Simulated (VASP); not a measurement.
**Ti2OsPt5: accuracy against cost in the smearing and plane-wave cutoff**

How sensitive are energy and pressure of Ti2OsPt5 to the smearing and plane-wave cutoff? The series runs use PBE, on a cell relaxed with PBE. The smearing tried: ISMEAR = -1, SIGMA = 0.01; ISMEAR = -1, SIGMA = 0.05; ISMEAR = -1, SIGMA = 0.1; ISMEAR = -1, SIGMA = 0.2; ISMEAR = -1, SIGMA = 0.5; ISMEAR = 1, SIGMA = 0.01; ISMEAR = 1, SIGMA = 0.05; ISMEAR = 1, SIGMA = 0.1; ISMEAR = 1, SIGMA = 0.2; ISMEAR = 1, SIGMA = 0.5; ISMEAR = -5. The plane-wave cutoff tried: ENCUT = 160; ENCUT = 210; ENCUT = 250; ENCUT = 270; ENCUT = 320; ENCUT = 360; ENCUT = 440; ENCUT = 550. The cell is invented: it takes the structure of COD entry 1539263, TiPt3 (space group 221 there), with some of its atoms replaced by other elements, volume scaled by an estimate. It may not be a known or stable phase.

Calculated with VASP 6.6.1; PBE; plane waves and PAW (Pt, Os, Ti_sv); invented cell.

**1. The starting structure**

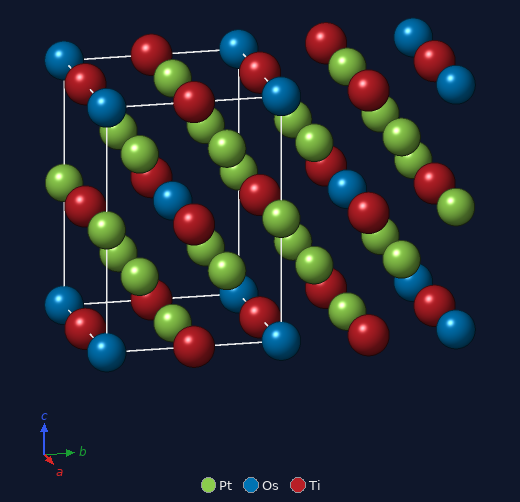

The starting structure, seen slightly off an axis (platinum green, osmium blue, titanium red). 1×2×1 cells are drawn. This picture shows the conventional cell, with its axes. Some periodic images of atoms are drawn too.

Coordinates:

```xyz
8
Lattice="-2.7532 2.7532 3.8937 2.7532 -2.7532 3.8937 2.7532 2.7532 -3.8937" Properties=species:S:1:pos:R:3 pbc="T T T"
Pt    0.0000    0.0000    3.8937
Pt    1.3766   -1.3766    1.9468
Pt   -1.3766    1.3766    1.9468
Pt    1.3766    1.3766    1.9468
Pt    1.3766    1.3766   -1.9468
Os    0.0000    0.0000    0.0000
Ti    2.7532    0.0000    0.0000
Ti    0.0000    2.7532    0.0000
```

**2. Relaxation of the start cell**

Properties are meant for the cell that this level of theory prefers, so cell and atoms are relaxed first (ISIF = 3) until forces and stress are small; EDIFFG sets the threshold. PBE, the usual starting point, adds the gradient of the density.

The input, INCAR:

```
SYSTEM = Ti2OsPt5
PREC = Accurate
ENCUT = 400
EDIFF = 1E-06
NELM = 100
ISMEAR = -1
SIGMA = 0.05
LREAL = .FALSE.
ALGO = Normal
GGA = PE
LORBIT = 11
LWAVE = .FALSE.
LCHARG = .FALSE.
KPAR = 4
IBRION = 2
NSW = 60
ISIF = 3
EDIFFG = -0.01
```

The input, POSCAR:

```
Ti2OsPt5
1.0
   -2.7532380000      2.7532380000      3.8936660000
    2.7532380000     -2.7532380000      3.8936660000
    2.7532380000      2.7532380000     -3.8936660000
Pt Os Ti
5 1 2
Direct
    0.5000000000      0.5000000000      0.0000000000
    0.0000000000      0.5000000000      0.0000000000
    0.5000000000      0.0000000000      0.0000000000
    0.5000000000      0.5000000000      0.5000000000
    0.0000000000      0.0000000000      0.5000000000
    0.0000000000      0.0000000000      0.0000000000
    0.0000000000      0.5000000000      0.5000000000
    0.5000000000      0.0000000000      0.5000000000
```

The input, KPOINTS:

```
Automatic mesh
0
Gamma
7 7 7
0 0 0
```

The projector-augmented-wave data sets are Pt, Os and Ti_sv (PBE family, release 64).

Launch:

```bash
$ mpirun -np 4 vasp_std
```

Log:

```text
[banner, memory and clock lines left out]
running    4 mpi-ranks, on    1 nodes
 distrk:  each k-point on    1 cores,    4 groups
 distr:  one band on    1 cores,    1 groups

 POSCAR found type information on POSCAR PtOsTi
 POSCAR found :  3 types and       8 ions
 LDA part: xc-table for (Slater+PW92), standard interpolation
 POSCAR, INCAR and KPOINTS ok, starting setup
 FFT: planning ... GRIDC
 FFT: planning ... GRID_SOFT
 FFT: planning ... GRID
 WAVECAR not read
 entering main loop
       N       E                     dE             d eps       ncg     rms          rms(c)
DAV:   1     0.767980039728E+03    0.76798E+03   -0.34433E+04  4088   0.152E+03
DAV:   2     0.271964873005E+02   -0.74078E+03   -0.70918E+03  4040   0.456E+02
DAV:   3    -0.624309014439E+02   -0.89627E+02   -0.85521E+02  6420   0.138E+02
DAV:   4    -0.692429346083E+02   -0.68120E+01   -0.67504E+01  5552   0.347E+01
DAV:   5    -0.695635300489E+02   -0.32060E+00   -0.32024E+00  5616   0.655E+00    0.318E+01
DAV:   6    -0.659033515216E+02    0.36602E+01   -0.36560E+01  5778   0.355E+01    0.209E+01
DAV:   7    -0.647735650531E+02    0.11298E+01   -0.39993E+01  5640   0.284E+01    0.123E+01
DAV:   8    -0.632376490679E+02    0.15359E+01   -0.44507E+00  5496   0.128E+01    0.404E+00
DAV:   9    -0.631962707594E+02    0.41378E-01   -0.12849E+00  6324   0.474E+00    0.220E+00
DAV:  10    -0.631857645271E+02    0.10506E-01   -0.11583E-01  5377   0.200E+00    0.143E+00
DAV:  11    -0.631737492404E+02    0.12015E-01   -0.19506E-01  5730   0.235E+00    0.602E-01
DAV:  12    -0.631698367908E+02    0.39124E-02   -0.34404E-02  5575   0.108E+00    0.268E-01
DAV:  13    -0.631692808161E+02    0.55597E-03   -0.28661E-03  5888   0.309E-01    0.110E-01
DAV:  14    -0.631692221690E+02    0.58647E-04   -0.63294E-04  5463   0.127E-01    0.191E-02
DAV:  15    -0.631692199813E+02    0.21877E-05   -0.34401E-05  5304   0.369E-02    0.666E-03
DAV:  16    -0.631692211433E+02   -0.11620E-05   -0.15751E-06  3202   0.819E-03    0.439E-03
DAV:  17    -0.631692209935E+02    0.14977E-06   -0.43293E-07  2744   0.376E-03
   1 F= -.63169221E+02 E0= -.63151605E+02  d E =-.631692E+02
 curvature:   0.00 expect dE= 0.000E+00 dE for cont linesearch  0.000E+00
 trial: gam= 0.00000 g(F)=  0.229E-57 g(S)=  0.501E+00 ort = 0.000E+00 (trialstep = 0.100E+01)
 search vector abs. value=  0.501E+00
 bond charge predicted
       N       E                     dE             d eps       ncg     rms          rms(c)
DAV:   1    -0.690977149623E+02   -0.59285E+01   -0.15611E+02  4456   0.866E+01    0.183E+01
DAV:   2    -0.654309793665E+02    0.36667E+01   -0.42803E+01  5763   0.373E+01    0.127E+01
DAV:   3    -0.632749792072E+02    0.21560E+01   -0.17563E+01  7138   0.246E+01    0.804E+00
DAV:   4    -0.630390353398E+02    0.23594E+00   -0.62508E+00  5836   0.126E+01    0.422E+00
DAV:   5    -0.628428735188E+02    0.19616E+00   -0.14698E+00  5513   0.645E+00    0.326E+00
DAV:   6    -0.628741886069E+02   -0.31315E-01   -0.20583E-01  5484   0.223E+00    0.147E+00
DAV:   7    -0.628846255183E+02   -0.10437E-01   -0.67319E-02  6037   0.128E+00    0.808E-01
DAV:   8    -0.628920728871E+02   -0.74474E-02   -0.25819E-02  5760   0.630E-01    0.379E-01
DAV:   9    -0.628929207962E+02   -0.84791E-03   -0.28874E-03  5263   0.269E-01    0.174E-01
DAV:  10    -0.628929345942E+02   -0.13798E-04   -0.13591E-03  5782   0.202E-01    0.298E-02
DAV:  11    -0.628929333609E+02    0.12334E-05   -0.86938E-05  6196   0.406E-02    0.160E-02
DAV:  12    -0.628929333363E+02    0.24572E-07   -0.11774E-05  4967   0.174E-02    0.401E-03
DAV:  13    -0.628929331887E+02    0.14758E-06   -0.68853E-07  2786   0.507E-03
   2 F= -.62892933E+02 E0= -.62873682E+02  d E =0.276288E+00
[...]
3 F= -.63243402E+02 E0= -.63225339E+02  d E =-.741808E-01
[...]
4 F= -.63243442E+02 E0= -.63225389E+02  d E =-.742212E-01
[...]
5 F= -.63257780E+02 E0= -.63239754E+02  d E =-.143374E-01
 trial-energy change:   -0.014337  1 .order   -0.014183   -0.024685   -0.003681
 step:   1.0040(harm=  1.0113)  dis= 0.00000  next Energy=   -63.258087 (dE=-0.146E-01)
 bond charge predicted
       N       E                     dE             d eps       ncg     rms          rms(c)
DAV:   1    -0.632591779479E+02   -0.13984E-02   -0.97118E-02  3958   0.200E+00    0.232E-01
DAV:   2    -0.632584535634E+02    0.72438E-03   -0.34417E-03  4039   0.337E-01    0.125E-01
DAV:   3    -0.632581817565E+02    0.27181E-03   -0.10216E-03  5193   0.216E-01    0.743E-02
DAV:   4    -0.632581084313E+02    0.73325E-04   -0.49140E-04  5664   0.128E-01    0.332E-02
DAV:   5    -0.632580970152E+02    0.11416E-04   -0.86320E-05  5877   0.479E-02    0.179E-02
DAV:   6    -0.632580965930E+02    0.42229E-06   -0.10581E-05  4849   0.200E-02    0.784E-03
DAV:   7    -0.632580967917E+02   -0.19870E-06   -0.11675E-06  2911   0.760E-03
   6 F= -.63258097E+02 E0= -.63240101E+02  d E =-.146546E-01
 curvature:  -0.53 expect dE=-0.348E-05 dE for cont linesearch -0.304E-06
 trial: gam=-0.00067 g(F)=  0.288E-57 g(S)=  0.652E-05 ort = 0.131E-03 (trialstep = 0.889E+00)
 search vector abs. value=  0.636E-05
 reached required accuracy - stopping structural energy minimisation
```

Wall time 5.4 min (4 MPI ranks of Intel Xeon Platinum 8488C (Sapphire Rapids), shared host); peak memory 1.2 GiB.

Lines that name or quote the potential files are left out of all logs, and their timing lines are given in words.

From OUTCAR (step 2):

```text
ion  position               nearest neighbor table
   1  0.500  0.500  0.000-   2 2.75   3 2.75   4 2.75   5 2.75   4 2.75   3 2.75   2 2.75   5 2.75
                             8 2.75   7 2.75   7 2.75   8 2.75
   2  0.000  0.500  0.000-   1 2.75   6 2.75   7 2.75   8 2.75   7 2.75   6 2.75   1 2.75   8 2.75
                             5 2.75   5 2.75   4 2.75   4 2.75
   3  0.500  0.000  0.000-   1 2.75   6 2.75   7 2.75   8 2.75   8 2.75   1 2.75   6 2.75   7 2.75
                             4 2.75   5 2.75   5 2.75   4 2.75
   4  0.500  0.500  0.500-   1 2.75   6 2.75   7 2.75   8 2.75   1 2.75   8 2.75   7 2.75   6 2.75
                             3 2.75   3 2.75   2 2.75   2 2.75
   5  0.000  0.000  0.500-   1 2.75   6 2.75   7 2.75   8 2.75   6 2.75   7 2.75   8 2.75   1 2.75
                             2 2.75   3 2.75   3 2.75   2 2.75
   6  0.000  0.000  0.000-   2 2.75   3 2.75   4 2.75   5 2.75   5 2.75   2 2.75   3 2.75   4 2.75
                             7 2.75   7 2.75   8 2.75   8 2.75
   7  0.000  0.500  0.500-   2 2.75   3 2.75   4 2.75   5 2.75   2 2.75   5 2.75   4 2.75   3 2.75
                             6 2.75   1 2.75   1 2.75   6 2.75
   8  0.500  0.000  0.500-   2 2.75   3 2.75   4 2.75   5 2.75   3 2.75   4 2.75   5 2.75   2 2.75
                             1 2.75   1 2.75   6 2.75   6 2.75

  LATTYP: Found a face centered cubic cell.
 ALAT       =     7.7873325200

 Subroutine GETGRP returns: Found 16 space group operations
 (whereof 16 operations were pure point group operations)

The static configuration has the point symmetry D_4h.

 Found     40 irreducible k-points:

   k-points           NKPTS =     40   k-points in BZ     NKDIM =     40   number of bands    NBANDS=     49

   dimension x,y,z NGX =    36 NGY =   36 NGZ =   36
   dimension x,y,z NGXF=    72 NGYF=   72 NGZF=   72

   ENCUT  =  400.0 eV  29.40 Ry    5.42 a.u.   8.98  8.98  8.98*2*pi/ulx,y,z

   NELECT =      82.0000    total number of electrons

 k-points in reciprocal lattice and weights: Automatic mesh
   0.00000000  0.00000000  0.00000000       0.003
   0.14285714  0.00000000  0.00000000       0.023
   0.28571429  0.00000000 -0.00000000       0.023
   0.42857143  0.00000000 -0.00000000       0.023
   0.14285714  0.14285714  0.00000000       0.023
   0.14285714 -0.14285714  0.14285714       0.012
   0.28571429  0.14285714 -0.00000000       0.047
   0.28571429 -0.14285714  0.14285714       0.023
   0.42857143  0.14285714  0.00000000       0.047
[...]
-0.42857143 -0.42857143  0.28571429       0.023
  -0.14285714  0.14285714 -0.42857143       0.023

 average (electrostatic) potential at core
       1 -63.7075       2 -63.7933       3 -63.7933       4 -63.7933       5 -63.7933
       6 -41.1746       7 -71.0138       8 -71.0138

 E-fermi :  10.7094

 k-point     1 :       0.0000    0.0000    0.0000
  band No.  band energies     occupation
    ...
     35      10.4015      1.99577
     36      10.5717      1.88030
     37      10.5717      1.88029
     38      10.5923      1.82473
     39      10.5923      1.82473
     40      11.0102      0.00487
     41      11.4431      0.00000
     42      11.6921      0.00000
     43      11.6921      0.00000
     44      12.3121      0.00000
    ...

 k-point     2 :       0.1429    0.0000    0.0000
  band No.  band energies     occupation
    ...
     35       9.9004      2.00000
     36      10.2292      1.99987
     37      10.2622      1.99974
     38      10.5607      1.90281
     39      10.6692      1.38194
     40      10.7654      0.49193
     41      11.4973      0.00000
     42      11.5804      0.00000
     43      11.7076      0.00000
     44      11.7938      0.00000
    ...

 k-point     3 :       0.2857    0.0000   -0.0000
  band No.  band energies     occupation
    ...
     36       9.3253      2.00000
     37       9.8396      2.00000
     38       9.9873      2.00000
     39      10.0744      1.99999
     40      10.5854      1.84555
     41      10.7691      0.46500
     42      11.4067      0.00000
     43      11.5784      0.00000
     44      11.7146      0.00000
     45      12.0202      0.00000
    ...

  Total        0.0121668      0.0121668      0.0280346      0.0000000      0.0000000      0.0000000
  in kB        0.1611202      0.1611202      0.3712518      0.0000000      0.0000000      0.0000000
  external PRESSURE =       0.2311641 kB  Pullay stress =       0.0000000 kB

  energy-cutoff  :      400.00
  volume of cell :      120.99
      direct lattice vectors                 reciprocal lattice vectors
    -2.754365620  2.754365620  3.986876076     0.000000000  0.181530003  0.125411473
     2.754365620 -2.754365620  3.986876076     0.181530003  0.000000000  0.125411473
     2.754365620  2.754365620 -3.986876076     0.181530003  0.181530003  0.000000000

 POSITION                                       TOTAL-FORCE (eV/Angst)
 -----------------------------------------------------------------------------------
      0.00000      0.00000      3.98688        -0.000000     -0.000000      0.000000
      1.37718     -1.37718      1.99344        -0.000000      0.000000     -0.000000
     -1.37718      1.37718      1.99344        -0.000000     -0.000000      0.000000
      1.37718      1.37718      1.99344        -0.000000      0.000000      0.000000
      1.37718      1.37718     -1.99344         0.000000      0.000000     -0.000000
     -0.00000      0.00000      0.00000        -0.000000      0.000000     -0.000000
      2.75437      0.00000      0.00000        -0.000000      0.000000     -0.000000
      0.00000      2.75437      0.00000         0.000000      0.000000      0.000000
 -----------------------------------------------------------------------------------
    total drift:                                0.000000      0.000000     -0.000000

  FREE ENERGIE OF THE ION-ELECTRON SYSTEM (eV)
  ---------------------------------------------------
  free  energy   TOTEN  =       -63.2580967917 eV

  energy  without entropy=      -63.2221049589  energy(sigma->0) =      -63.24010088

 reached required accuracy - stopping structural energy minimisation

 total charge
# of ion       s       p       d       tot
------------------------------------------
    1        0.691   0.645   8.053   9.388
    2        0.707   0.692   8.010   9.409
    3        0.707   0.692   8.010   9.409
    4        0.707   0.692   8.010   9.409
    5        0.707   0.692   8.010   9.409
    6        0.619   0.552   6.013   7.184
    7        2.208   6.159   1.807  10.174
    8        2.208   6.159   1.807  10.174
--------------------------------------------------
tot          8.553  16.282  49.721  74.555

[... 3 further parts left out ...]
```

CONTCAR:

```
Ti2OsPt5
   1.00000000000000
    -2.7543656200467317    2.7543656200467317    3.9868760755820341
     2.7543656200467317   -2.7543656200467317    3.9868760755820341
     2.7543656200467317    2.7543656200467317   -3.9868760755820341
  Pt              Os              Ti
     5     1     2
Direct
     0.5000000000000000    0.5000000000000000    0.0000000000000000
     0.0000000000000000    0.5000000000000000    0.0000000000000000
     0.5000000000000000    0.0000000000000000    0.0000000000000000
     0.5000000000000000    0.5000000000000000    0.5000000000000000
     0.0000000000000000    0.0000000000000000    0.5000000000000000
     0.0000000000000000    0.0000000000000000    0.0000000000000000
     0.0000000000000000    0.5000000000000000    0.5000000000000000
     0.5000000000000000    0.0000000000000000    0.5000000000000000
```

The run keeps the 16 symmetry operations of its start, so it cannot find a distortion of lower symmetry.

The steps of the relaxation:

```
step  energy less that of the first step (eV)  largest force (eV/Å)  pressure (GPa)  volume (Å³)
   1                                   0.0000                0.0000            6.73       118.06
   2                                   0.2763                0.0000          -13.77       128.96
   3                                  -0.0742                0.0000           -0.71       121.37
   4                                  -0.0742                0.0000           -0.56       121.30
   5                                  -0.0886                0.0000           -0.06       121.03
   6                                  -0.0889                0.0000            0.02       120.99
```

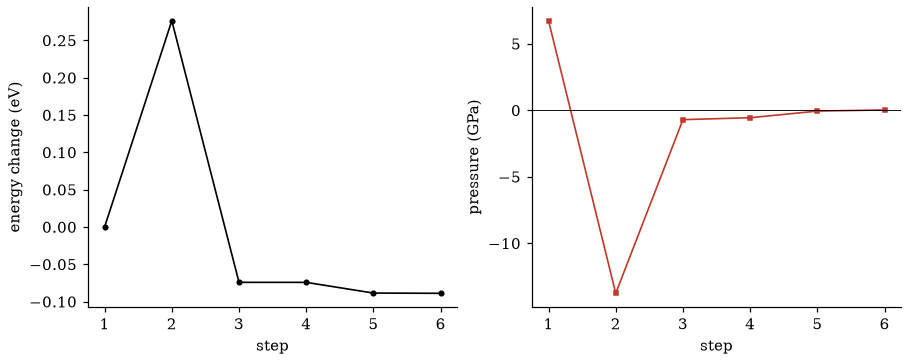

Energy and pressure along the relaxation.

| conventional cell, symmetrised | before | after | change |
| --- | --- | --- | --- |
| a (Å) | 5.506 | 5.509 | +0.0 % |
| b (Å) | 5.506 | 5.509 | +0.0 % |
| c (Å) | 7.787 | 7.974 | +2.4 % |
| volume (Å³/atom) | 14.76 | 15.12 | +2.5 % |

Final coordinates:

```cif
data_structure
_symmetry_space_group_name_H-M 'P 1'
_symmetry_Int_Tables_number 1
_cell_length_a 5.5739
_cell_length_b 5.5739
_cell_length_c 5.5739
_cell_angle_alpha 120.772
_cell_angle_beta 120.772
_cell_angle_gamma 88.668
_cell_volume 120.99
loop_
_atom_site_label
_atom_site_type_symbol
_atom_site_fract_x
_atom_site_fract_y
_atom_site_fract_z
_atom_site_occupancy
Pt1 Pt 0.50000 0.50000 0.00000 1
Pt2 Pt 0.00000 0.50000 0.00000 1
Pt3 Pt 0.50000 0.00000 0.00000 1
Pt4 Pt 0.50000 0.50000 0.50000 1
Pt5 Pt 0.00000 0.00000 0.50000 1
Os6 Os 0.00000 0.00000 0.00000 1
Ti7 Ti 0.00000 0.50000 0.50000 1
Ti8 Ti 0.50000 0.00000 0.50000 1
```

Numbers from this step:

* electrons: 82
* bands: 49
* irreducible k-points: 40
* symmetry operations: 16
* free energy (TOTEN): -63.2581 eV
* energy at zero smearing: -63.2401 eV
* Fermi energy: 10.71 eV
* pressure: 0.02312 GPa
* metallic: yes
* SCF cycles over all ionic steps: 68

It ends with forces that vanish by symmetry and a pressure of 0.02 GPa.

[end of part 1 of 5]

[Lines on the potential files, build, host, timing and source positions are cut from VASP's logs without a mark.]

[Logs are printed without paths, hosts, clocks, repeated set-up lines and the standing remarks that a program may print on its own settings, such as how far it seeks lower states.]

[Hosts, paths, dates, database ids (printed as entryN), source tags and the programs' standing remarks are cut or masked in the printed files.]

[A measured line is paired with the nearest computed mode of its activity, which favours agreement.]

[In band tables of VASP the shares of atoms and orbitals are scaled to a sum of 1 inside the atoms' spheres.]
